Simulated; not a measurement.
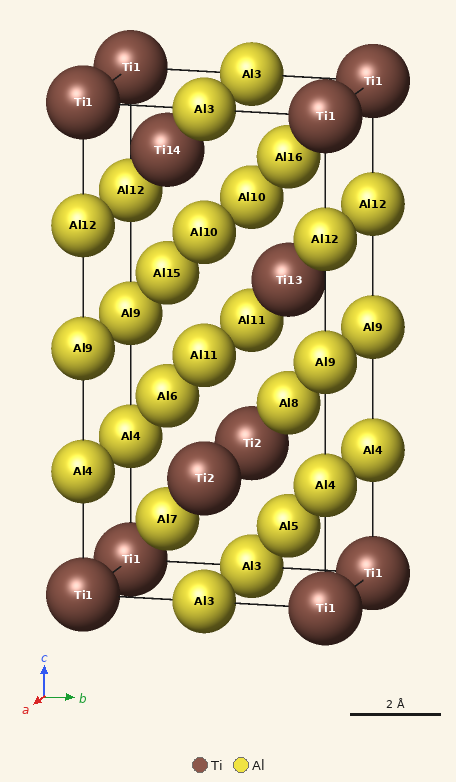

**Figure 1.** The starting structure (spheres-only view of the cell of the calculation, seen slightly off an axis; atoms are numbered from 1 in the order of the input). An atom can appear more than once, as a periodic image.

# Geometry relaxation, with input and output: TiAl₃ (part 1 of 2)

System: TiAl₃ (interface cell, 16 atoms in the cell).
Method: DFT PBE, scalar-relativistic, plane waves, PAW, no spin polarisation.

The structure derives from a Materials Project entry. It belongs to a series of runs on one base structure; here: antiphase boundary on (1 1 0), shift by [0.5, 0, 0.5] of the cube. Figures and captions count atoms from 1; the log counts them from 0 in places.

**Input file**
```yaml
crystal:
  lattice:
    - [3.9797267091, 0.0, 0.0]
    - [0.0, 5.6281834865, 0.0]
    - [0.0, 0.0, 11.256366973]
  atoms:
    - { symbol: Ti, position: [0.0, 0.0, 0.0] }
    - { symbol: Ti, position: [0.0, 0.5, 0.25] }
    - { symbol: Al, position: [0.0, 0.5, 0.0] }
    - { symbol: Al, position: [0.0, 0.0, 0.25] }
    - { symbol: Al, position: [0.5, 0.75, 0.125] }
    - { symbol: Al, position: [0.5, 0.25, 0.375] }
    - { symbol: Al, position: [0.5, 0.25, 0.125] }
    - { symbol: Al, position: [0.5, 0.75, 0.375] }
    - { symbol: Al, position: [0.0, 1.0, 0.5] }
    - { symbol: Al, position: [0.0, 0.5, 0.75] }
    - { symbol: Al, position: [0.0, 0.5, 0.5] }
    - { symbol: Al, position: [0.0, 0.0, 0.75] }
    - { symbol: Ti, position: [0.5, 0.75, 0.625] }
    - { symbol: Ti, position: [0.5, 0.25, 0.875] }
    - { symbol: Al, position: [0.5, 0.25, 0.625] }
    - { symbol: Al, position: [0.5, 0.75, 0.875] }
basis:
  ecutwfc: 420
kpoints:
  mp_grid: { grid: [8, 6, 3] }
hamiltonian:
  xc: pbe
scf:
  occupations: { method: gaussian, width: 0.1 }
output:
  forces: true
  stress: true
  eigenvalues: true
  populations: true
  write_density: true
  write_potential: true
  elf: true
  volumetric_format: npy
relax:
  adjacent_minimum: "off"
  f_tol: 0.02
  max_steps: 45
  cell: { fix: [a, b, alpha, beta, gamma], stress_tol: 0.1 }
```

Launched with:
```bash
dft run input.yaml --threads 4 --pin off --max-ram 11264MiB --backend cpu --events-out ev --progress --plain --runs-dir out
```

**Output**
```
Engine: dft, x86_64-unknown-linux-gnu
Pseudopotentials: kind: paw
Pseudopotential: Ti, paw, valence charge 12, recommended cutoff 420 eV (normal), Ti.paw
Pseudopotential: Al, paw, valence charge 3, recommended cutoff 420 eV (normal), Al.paw
Functional definition: PBE
  parameter kappa = 0.804
  parameter beta = 0.06672455060314922
  exchange = pbe_x(kappa = kappa, mu = beta*pi^2/3)
  correlation = pbe_c(beta = beta)
Crystal: 16 atoms, lattice volume = 252.127 Å³
Basis set: ecut = 420 eV, 4951 PW (Γ), exchange–correlation on 54×80×160 points (8 copies of the dense FFT grid, shifted against one another)
Bands: 58, of which v1, the nominal top of the filled ones, is band 42 counted from 1 (41 counted from 0)
Symmetry: 4 space group operations
Space group: P21/m (ITA 11), of the structure as read, at distance tolerance 6.3e-5 Å
k-points: 50 of 144
Non-local potential: Ti, projectors of the file, l = 0: 3, l = 1: 2, l = 2: 3, l = 3: 1
Non-local potential: Al, projectors of the file, l = 0: 2, l = 1: 2, l = 2: 1
PAW form: soft (Blöchl's): semilocal exchange-correlation on the pseudo side does not see the compensation charge
PAW one-centre angular grid: Ti, 590 points (default); XC on 64 Gauss nodes
PAW one-centre angular grid: Al, 110 points (default); XC on 64 Gauss nodes
Initial density: superposition of atomic densities (neutral atoms: chi_scale 0, normalization atom), corrected by the library's trained network
Initial wavefunctions: pseudopotential atomic-orbital guess
Functional: x = pbe(κ = 0.804, μ = 0.2195149727645171), c = pbe(β = 0.06672455060314922)
SCF iter   1: F=—  HF=-16453.374037 eV  |F-HF|=—  |Δ(HF+E_count)|=         —  Δρ=3.02e-3  dr2=2.72e-2  ethr=1.77e-3  ⟨swp⟩=7.1  Hψ=13744  notcnv=0
preconditioner: auto → Kerker (q_TF=auto, 2.272 Å⁻¹)  [metal: Δε(μ)=0.013 eV  Ē_g=5.169 eV  σ=0.100 eV  W_gap=0.08  n_scr=54 (ndim 8)  ℏωp=16.9 eV  f_vac=0.000  D(μ)=9.26/eV (n_scr^D=78)]
SCF iter   2: F=—  HF=-16453.373691 eV  |F-HF|=—  |Δ(HF+E_count)|=   3.45e-4  Δρ=1.73e-3  dr2=8.34e-3  ethr=3.23e-5  ⟨swp⟩=1.6  Hψ=3413  notcnv=0
SCF iter   3: F=—  HF=-16453.372562 eV  |F-HF|=—  |Δ(HF+E_count)|=   1.13e-3  Δρ=4.53e-4  dr2=7.87e-4  ethr=9.93e-6  ⟨swp⟩=2.3  Hψ=3625  notcnv=0
SCF iter   4: F=—  HF=-16453.372436 eV  |F-HF|=—  |Δ(HF+E_count)|=   1.25e-4  Δρ=1.06e-4  dr2=4.84e-5  ethr=9.36e-7  ⟨swp⟩=2.5  Hψ=3576  notcnv=0
SCF iter   5: F=—  HF=-16453.372884 eV  |F-HF|=—  |Δ(HF+E_count)|=   4.48e-4  Δρ=2.57e-5  dr2=2.26e-6  ethr=5.77e-8  ⟨swp⟩=2.2  Hψ=3537  notcnv=0
SCF iter   6: F=-16453.372883 eV  HF=-16453.372883 eV  |F-HF|=5.20e-8  |Δ(HF+E_count)|=   3.75e-7  Δρ=5.24e-6  dr2=8.48e-8  ethr=1.19e-10  ⟨swp⟩=11.9  Hψ=19514  notcnv=0
SCF 1 converged in 6 iterations: F = -16453.372883 eV  dr2 = 8.48e-8
  greatest PAW one-centre occupation: 0.999 electrons in one spin orbital (limit 2), on the Ti atom at site 13 (counted from 0), in its partial waves of l = 0
relax step   1: F+E_penalty+E_count = -16453.37288326 eV  Δ(F+E_penalty+E_count) = +0.000e0 eV  max|allowed force component| = 1.858e0 eV/Å  Δτ_max = 0.0000 Å  P = +1.876 GPa  Ω = 252.127 Å³  fix = [a, b, alpha, beta, gamma]  reactions: a -1.766, b +2.583 GPa; alpha -2.376 GPa/rad  (6 SCF iters, dr2 threshold 1.00e-7 eV, accepted)
Crystal: 16 atoms, lattice volume = 256.947 Å³
Basis set: ecut = 420 eV, 5049 PW (Γ), exchange–correlation on 54×80×160 points (8 copies of the dense FFT grid, shifted against one another)
Initial density: handed on by an earlier stage of this run
Initial wavefunctions: those handed on with the density
iter 1 solved again at ethr=6.01e-4 eV; its pass at ethr=3.10e-3 eV (dr2=5.05e-1 eV) is discarded
SCF iter   1: F=—  HF=-16454.062433 eV  |F-HF|=—  |Δ(HF+E_count)|=         —  Δρ=9.94e-3  dr2=5.00e-1  ethr=6.01e-4  ⟨swp⟩=1.0  Hψ=17075  notcnv=0
preconditioner: auto → Kerker (q_TF=auto, 2.264 Å⁻¹)  [metal: Δε(μ)=0.007 eV  Ē_g=5.153 eV  σ=0.100 eV  W_gap=0.04  n_scr=54 (ndim 8)  ℏωp=16.7 eV  f_vac=0.000  D(μ)=7.02/eV (n_scr^D=52)]
SCF iter   2: F=—  HF=-16453.993242 eV  |F-HF|=—  |Δ(HF+E_count)|=   6.92e-2  Δρ=5.53e-3  dr2=1.89e-1  ethr=5.96e-4  ⟨swp⟩=1.0  Hψ=2901  notcnv=0
SCF iter   3: F=—  HF=-16453.951674 eV  |F-HF|=—  |Δ(HF+E_count)|=   4.16e-2  Δρ=5.77e-4  dr2=1.19e-3  ethr=2.25e-4  ⟨swp⟩=2.0  Hψ=4250  notcnv=0
SCF iter   4: F=—  HF=-16453.951746 eV  |F-HF|=—  |Δ(HF+E_count)|=   7.20e-5  Δρ=1.96e-4  dr2=9.13e-5  ethr=1.42e-6  ⟨swp⟩=2.2  Hψ=4068  notcnv=0
SCF iter   5: F=—  HF=-16453.951731 eV  |F-HF|=—  |Δ(HF+E_count)|=   1.49e-5  Δρ=4.01e-5  dr2=6.05e-6  ethr=1.09e-7  ⟨swp⟩=2.3  Hψ=4398  notcnv=0
SCF iter   6: F=-16453.951730 eV  HF=-16453.951730 eV  |F-HF|=1.47e-7  |Δ(HF+E_count)|=   9.65e-7  Δρ=8.57e-6  dr2=2.17e-7  ethr=1.90e-9  ⟨swp⟩=13.1  Hψ=20479  notcnv=0
SCF 2 converged in 6 iterations: F = -16453.951730 eV  dr2 = 2.17e-7
relax step   2: F+E_penalty+E_count = -16453.95172988 eV  Δ(F+E_penalty+E_count) = -5.788e-1 eV  max|allowed force component| = 3.344e-1 eV/Å  Δτ_max = 0.1981 Å  P = -0.383 GPa  Ω = 256.947 Å³  energy of the carried Pulay correction = -1.822e-3 eV  fix = [a, b, alpha, beta, gamma]  reactions: a -2.889, b +1.450 GPa; alpha -1.507 GPa/rad  (6 SCF iters, dr2 threshold 1.60e-6 eV, accepted)
Crystal: 16 atoms, lattice volume = 256.955 Å³
iter 1 solved again at ethr=2.45e-5 eV; its pass at ethr=3.10e-3 eV (dr2=2.06e-2 eV) is discarded
SCF iter   1: F=—  HF=-16454.005653 eV  |F-HF|=—  |Δ(HF+E_count)|=         —  Δρ=1.57e-3  dr2=2.22e-2  ethr=2.45e-5  ⟨swp⟩=1.9  Hψ=11887  notcnv=0
preconditioner: auto → Kerker (q_TF=auto, 2.264 Å⁻¹)  [metal: Δε(μ)=0.003 eV  Ē_g=5.147 eV  σ=0.100 eV  W_gap=0.01  n_scr=54 (ndim 8)  ℏωp=16.7 eV  f_vac=0.000  D(μ)=7.14/eV (n_scr^D=54)]
SCF iter   2: F=—  HF=-16454.004169 eV  |F-HF|=—  |Δ(HF+E_count)|=   1.48e-3  Δρ=9.15e-4  dr2=9.43e-3  ethr=2.45e-5  ⟨swp⟩=1.0  Hψ=2900  notcnv=0
SCF iter   3: F=—  HF=-16454.003205 eV  |F-HF|=—  |Δ(HF+E_count)|=   9.65e-4  Δρ=8.84e-5  dr2=3.58e-5  ethr=1.12e-5  ⟨swp⟩=2.2  Hψ=3631  notcnv=0
SCF iter   4: F=—  HF=-16454.003202 eV  |F-HF|=—  |Δ(HF+E_count)|=   3.02e-6  Δρ=3.33e-5  dr2=2.83e-6  ethr=4.27e-8  ⟨swp⟩=2.5  Hψ=4298  notcnv=0
iter 5 did not close the SCF: its close was put off for the readings that it lacked (scf_convergence_deferred on its scf_iter line)
SCF iter   5: F=-16454.003201 eV  HF=-16454.003201 eV  |F-HF|=8.79e-8  |Δ(HF+E_count)|=   4.72e-7  Δρ=6.18e-6  dr2=1.38e-7  ethr=3.36e-9  ⟨swp⟩=2.2  Hψ=4526  notcnv=0
SCF iter   6: F=-16454.003201 eV  HF=-16454.003201 eV  |F-HF|=2.72e-9  |Δ(HF+E_count)|=   2.73e-8  Δρ=1.42e-6  dr2=4.32e-9  ethr=1.64e-10  ⟨swp⟩=8.3  Hψ=16984  notcnv=0
SCF 3 converged in 6 iterations: F = -16454.003201 eV  dr2 = 4.32e-9
relax step   3: F+E_penalty+E_count = -16454.00320125 eV  Δ(F+E_penalty+E_count) = -5.147e-2 eV  max|allowed force component| = 1.661e-1 eV/Å  Δτ_max = 0.0348 Å  P = -0.347 GPa  Ω = 256.955 Å³  energy of the carried Pulay correction = -1.825e-3 eV  fix = [a, b, alpha, beta, gamma]  reactions: a -2.762, b +1.407 GPa; alpha -1.375 GPa/rad  (6 SCF iters, dr2 threshold 1.60e-6 eV, accepted)
Crystal: 16 atoms, lattice volume = 257.516 Å³
Basis set: ecut = 420 eV, 5073 PW (Γ), exchange–correlation on 54×80×160 points (8 copies of the dense FFT grid, shifted against one another)
iter 1 solved again at ethr=4.43e-5 eV; its pass at ethr=3.10e-3 eV (dr2=3.72e-2 eV) is discarded
SCF iter   1: F=—  HF=-16454.026904 eV  |F-HF|=—  |Δ(HF+E_count)|=         —  Δρ=2.25e-3  dr2=3.88e-2  ethr=4.43e-5  ⟨swp⟩=1.1  Hψ=12164  notcnv=0
preconditioner: auto → Kerker (q_TF=auto, 2.264 Å⁻¹)  [metal: Δε(μ)=0.018 eV  Ē_g=5.139 eV  σ=0.100 eV  W_gap=0.10  n_scr=54 (ndim 8)  ℏωp=16.7 eV  f_vac=0.000  D(μ)=7.12/eV (n_scr^D=54)]
SCF iter   2: F=—  HF=-16454.024526 eV  |F-HF|=—  |Δ(HF+E_count)|=   2.38e-3  Δρ=1.24e-3  dr2=1.11e-2  ethr=4.43e-5  ⟨swp⟩=1.0  Hψ=2900  notcnv=0
SCF iter   3: F=—  HF=-16454.023277 eV  |F-HF|=—  |Δ(HF+E_count)|=   1.25e-3  Δρ=1.69e-4  dr2=1.26e-4  ethr=1.32e-5  ⟨swp⟩=1.1  Hψ=2904  notcnv=0
SCF iter   4: F=—  HF=-16454.023111 eV  |F-HF|=—  |Δ(HF+E_count)|=   1.67e-4  Δρ=3.40e-5  dr2=3.83e-6  ethr=1.50e-7  ⟨swp⟩=2.3  Hψ=4043  notcnv=0
iter 5 did not close the SCF: its close was put off for the readings that it lacked (scf_convergence_deferred on its scf_iter line)
SCF iter   5: F=-16454.023110 eV  HF=-16454.023110 eV  |F-HF|=3.26e-7  |Δ(HF+E_count)|=   6.81e-7  Δρ=9.99e-6  dr2=4.94e-7  ethr=4.56e-9  ⟨swp⟩=2.1  Hψ=4552  notcnv=0
SCF iter   6: F=-16454.023110 eV  HF=-16454.023110 eV  |F-HF|=2.22e-8  |Δ(HF+E_count)|=   6.45e-8  Δρ=3.18e-6  dr2=2.58e-8  ethr=5.88e-10  ⟨swp⟩=8.6  Hψ=17950  notcnv=0
SCF 4 converged in 6 iterations: F = -16454.023110 eV  dr2 = 2.58e-8
relax step   4: F+E_penalty+E_count = -16454.02310974 eV  Δ(F+E_penalty+E_count) = -1.991e-2 eV  max|allowed force component| = 2.864e-2 eV/Å  Δτ_max = 0.0480 Å  P = -0.487 GPa  Ω = 257.516 Å³  energy of the carried Pulay correction = -2.035e-3 eV  fix = [a, b, alpha, beta, gamma]  reactions: a -2.658, b +1.275 GPa; alpha -1.192 GPa/rad  (6 SCF iters, dr2 threshold 1.60e-6 eV, accepted)
Crystal: 16 atoms, lattice volume = 257.389 Å³
iter 1 solved again at ethr=1.74e-6 eV; its pass at ethr=3.10e-3 eV (dr2=1.46e-3 eV) is discarded
SCF iter   1: F=—  HF=-16454.023917 eV  |F-HF|=—  |Δ(HF+E_count)|=         —  Δρ=3.73e-4  dr2=1.50e-3  ethr=1.74e-6  ⟨swp⟩=2.0  Hψ=10959  notcnv=0
preconditioner: auto → Kerker (q_TF=auto, 2.264 Å⁻¹)  [metal: Δε(μ)=0.014 eV  Ē_g=5.139 eV  σ=0.100 eV  W_gap=0.08  n_scr=54 (ndim 8)  ℏωp=16.7 eV  f_vac=0.000  D(μ)=7.24/eV (n_scr^D=54)]
SCF iter   2: F=—  HF=-16454.023811 eV  |F-HF|=—  |Δ(HF+E_count)|=   1.06e-4  Δρ=2.05e-4  dr2=5.36e-4  ethr=1.74e-6  ⟨swp⟩=1.0  Hψ=2900  notcnv=0
SCF iter   3: F=—  HF=-16454.023751 eV  |F-HF|=—  |Δ(HF+E_count)|=   5.97e-5  Δρ=2.57e-5  dr2=7.97e-6  ethr=6.38e-7  ⟨swp⟩=1.4  Hψ=2954  notcnv=0
SCF iter   4: F=—  HF=-16454.023556 eV  |F-HF|=—  |Δ(HF+E_count)|=   1.95e-4  Δρ=1.01e-5  dr2=4.68e-7  ethr=9.49e-9  ⟨swp⟩=2.5  Hψ=4034  notcnv=0
iter 5 did not close the SCF: its close was put off for the readings that it lacked (scf_convergence_deferred on its scf_iter line)
SCF iter   5: F=-16454.023555 eV  HF=-16454.023555 eV  |F-HF|=1.52e-8  |Δ(HF+E_count)|=   5.91e-8  Δρ=2.43e-6  dr2=2.13e-8  ethr=5.58e-10  ⟨swp⟩=2.2  Hψ=3736  notcnv=0
SCF iter   6: F=-16454.023555 eV  HF=-16454.023555 eV  |F-HF|=6.55e-10  |Δ(HF+E_count)|=   3.85e-9  Δρ=5.93e-7  dr2=9.31e-10  ethr=2.53e-11  ⟨swp⟩=6.3  Hψ=15222  notcnv=0
SCF 5 converged in 6 iterations: F = -16454.023555 eV  dr2 = 9.31e-10
relax step   5: F+E_penalty+E_count = -16454.02355548 eV  Δ(F+E_penalty+E_count) = -4.457e-4 eV  max|allowed force component| = 7.735e-3 eV/Å  Δτ_max = 0.0086 Å  P = -0.425 GPa  Ω = 257.389 Å³  energy of the carried Pulay correction = -1.988e-3 eV  fix = [a, b, alpha, beta, gamma]  reactions: a -2.605, b +1.267 GPa; alpha -1.157 GPa/rad  (6 SCF iters, dr2 threshold 5.13e-8 eV, accepted)
Initial wavefunctions: pseudopotential atomic-orbital guess (no wavefunctions were taken with the density)
iter 1 solved again at ethr=8.96e-7 eV; its pass at ethr=3.10e-3 eV (dr2=7.52e-4 eV) is discarded
SCF iter   1: F=—  HF=-16454.026036 eV  |F-HF|=—  |Δ(HF+E_count)|=         —  Δρ=1.03e-4  dr2=7.60e-7  ethr=8.96e-7  ⟨swp⟩=2.9  Hψ=19565  notcnv=0
eigensolver tolerance schedule: the retry pair's looser diagonalisation over-reported the residual by 989.44 of it (diagonalisation noise at 0.40 of the residual, at the tolerance the schedule requests for it); recorded, not acted on — ethr = c·dr2/N_el stays at c = 1.0e-1
preconditioner: auto → Kerker (q_TF=auto, 2.264 Å⁻¹)  [metal: Δε(μ)=0.014 eV  Ē_g=5.140 eV  σ=0.100 eV  W_gap=0.08  n_scr=54 (ndim 8)  ℏωp=16.7 eV  f_vac=0.000  D(μ)=7.23/eV (n_scr^D=54)]
SCF iter   2: F=—  HF=-16454.025936 eV  |F-HF|=—  |Δ(HF+E_count)|=   9.94e-5  Δρ=5.23e-5  dr2=1.85e-7  ethr=9.04e-10  ⟨swp⟩=2.1  Hψ=4249  notcnv=0
SCF iter   3: F=—  HF=-16454.025950 eV  |F-HF|=—  |Δ(HF+E_count)|=   1.40e-5  Δρ=2.63e-6  dr2=1.46e-9  ethr=2.21e-10  ⟨swp⟩=2.4  Hψ=4247  notcnv=0
iter 4 did not close the SCF: its close was put off for the readings that it lacked (scf_convergence_deferred on its scf_iter line)
SCF iter   4: F=-16454.025950 eV  HF=-16454.025950 eV  |F-HF|=9.82e-11  |Δ(HF+E_count)|=   3.07e-8  Δρ=4.12e-7  dr2=2.70e-10  ethr=1.73e-12  ⟨swp⟩=2.4  Hψ=4826  notcnv=0
iter 5 did not close the SCF: its close was put off for the readings that it lacked (scf_convergence_deferred on its scf_iter line)
SCF iter   5: F=-16454.025950 eV  HF=-16454.025950 eV  |F-HF|=3.64e-12  |Δ(HF+E_count)|=  1.71e-10  Δρ=4.66e-8  dr2=7.61e-12  ethr=1.00e-12  ⟨swp⟩=1.0  Hψ=2900  notcnv=0
SCF iter   6: F=-16454.025950 eV  HF=-16454.025950 eV  |F-HF|=3.64e-12  |Δ(HF+E_count)|=  3.64e-12  Δρ=1.58e-8  dr2=9.16e-13  ethr=1.00e-12  ⟨swp⟩=5.7  Hψ=11465  notcnv=0
SCF 6 converged in 6 iterations: F = -16454.025950 eV  dr2 = 9.16e-13
relax step   6: F+E_penalty+E_count = -16454.02595036 eV  Δ(F+E_penalty+E_count) = -2.395e-3 eV  max|allowed force component| = 7.584e-3 eV/Å  Δτ_max = 0.0000 Å  P = -0.412 GPa  Ω = 257.389 Å³  fix = [a, b, alpha, beta, gamma]  reactions: a -2.599, b +1.272 GPa; alpha -1.157 GPa/rad  stress off target by 8.95e-2 GPa on what of the cell is left free  SCF on the basis re-selected at this cell (its energy is not comparable with the rows above)  (6 SCF iters)
```

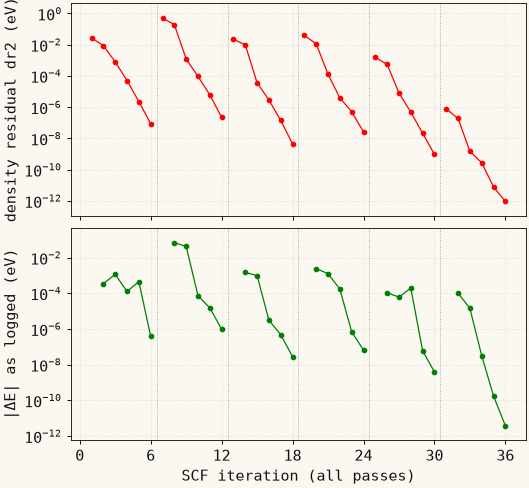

**Figure 2.** Convergence of the self-consistent field: density residual dr2 and size of the energy change against the SCF iteration. The dotted lines part the SCF passes of the relaxation: geometry steps, rejected trials and re-solves on a re-selected basis. The 6 passes take 6 iterations each, 36 in all.

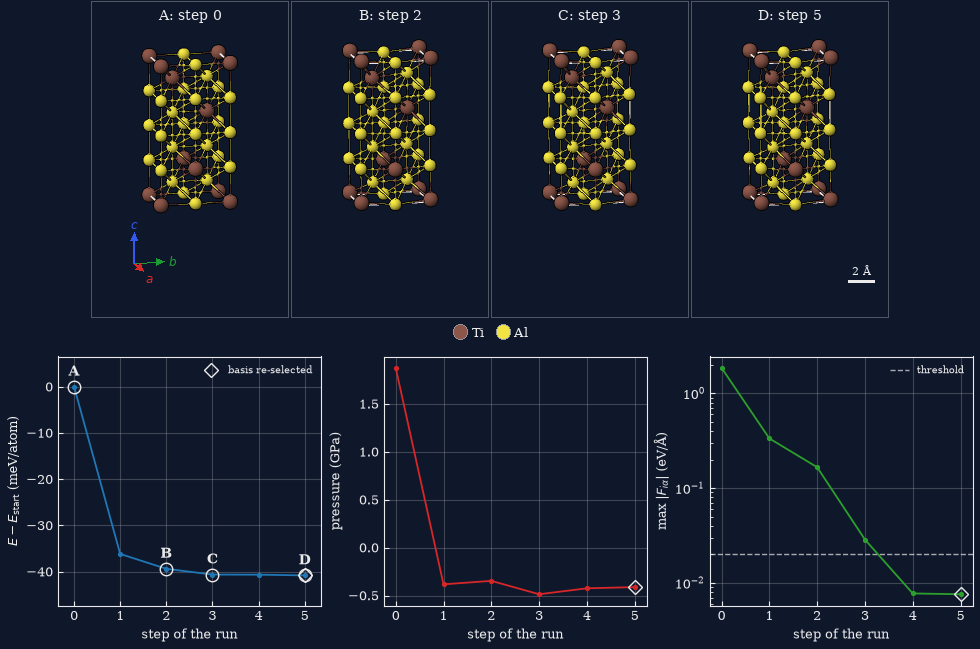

**Figure 3.** Frames of the relaxation (ball-and-stick view of the cell of the calculation, seen slightly off an axis) above the curves, on which the letters mark them (the first geometry is step 0 here and step 1 in the log).

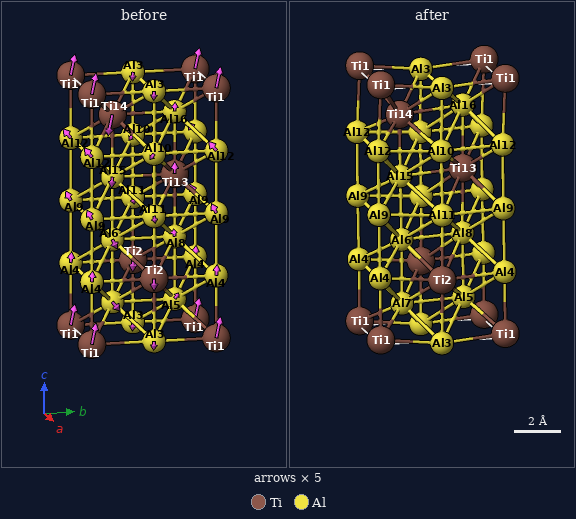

**Figure 4.** Before (left) and after (right) the relaxation, at one scale (ball-and-stick view of the cell of the calculation, seen slightly off an axis). The pink arrows give the displacements (without the part carried along by the change of the cell), magnified 5 times. After 4 geometry steps the energy has fallen by 40.7 meV per atom. Largest force component: 1.9 eV/Å at the start, 0.0076 eV/Å at the end. Pressure: 1.88 GPa at the start and −0.41 GPa at the end. The largest moves relative to the cell, 0.20 Å, are those of Ti1 and Ti14. Largest moves by element: Ti 0.20 Å, Al 0.12 Å. Cell: a stays at 3.980 Å, b stays at 5.628 Å, c 11.256 → 11.491 Å (+2.1 %). Volume +2.1 %. Distances before and after: Ti1–Ti14 2.814 → 3.012 Å, Al7–Ti14 2.814 → 2.981 Å, Al6–Al9 2.814 → 2.976 Å, Al12–Al15 2.814 → 2.967 Å. A last SCF at the same geometry on a re-selected plane-wave basis shifts the energy by −0.1 meV per atom. (Atoms are counted from 1 in the order of the input.)

```
basis re-selected at this cell: Δ(F+E_penalty+E_count) = -2.395e-3 eV, ΔP = +0.012 GPa vs the last step (what re-selecting the basis moved, of the pressure what is left beyond the Pulay correction that the steps carried, after the strain that the cell walked since its last selection, with what the two solves' SCF thresholds leave and, on support functions, any second-order correction that the steps lacked; it is no measure of the basis error at this ecutwfc). This SCF's stress stands 8.95e-2 GPa from its target on what of the cell is left free (relax.cell.stress_tol is 1.00e-1 GPa) and its largest allowed force component is 7.58e-3 eV/Å (relax.f_tol is 2.00e-2 eV/Å): within both
SCF converged after 6 iterations
Free energy (F): -16454.025950 eV
Harris-Foulkes:  -16454.025950 eV  (|F-HF|=3.64e-12)
Internal energy: -16453.989777 eV  (E = F + TS)
E sigma→0 (E₀):  -16454.007864 eV
Entropy (-TS):   -0.036174 eV (-2.261 meV/atom)
Fermi energy:    9.628568 eV
--- Per-component energies (eV) ---
  E_band       = -623.530096
  E_kinetic    = 1371.276771
  E_local      = -5258.333106  (includes V_loc(G=0)·N_el)
  E_nonlocal   = 160.270306
  E_hartree    = 2337.706669
  E_xc         = -870.460533
  E_vxc        = -840.309638  (∫ρ·V_xc dr)
  E_paw        = -9802.227178  (= ΣΔE_a)
  E_vpaw       = -731.848189  (= ΣTr[D̂ρ^β])
  E_aug_tail   = 0.000466  (compensation charges beyond the density's cutoff)
  E_ewald      = -4392.223171
  E_smearing   = -0.036174  (= −TS)
  E_closure    = -0.000000  (closes the sum)
  Σ components = -16454.025950   (vs F -16454.025950, Δ=0.00e0)
```

A run of the PBE cell relaxation behind this (16 atoms in its input) took 55 s of wall time on 4 threads of Intel Xeon Platinum 8488C (Sapphire Rapids), with a peak memory of 1.1 GiB. The host was shared with other jobs. The program was a development build.
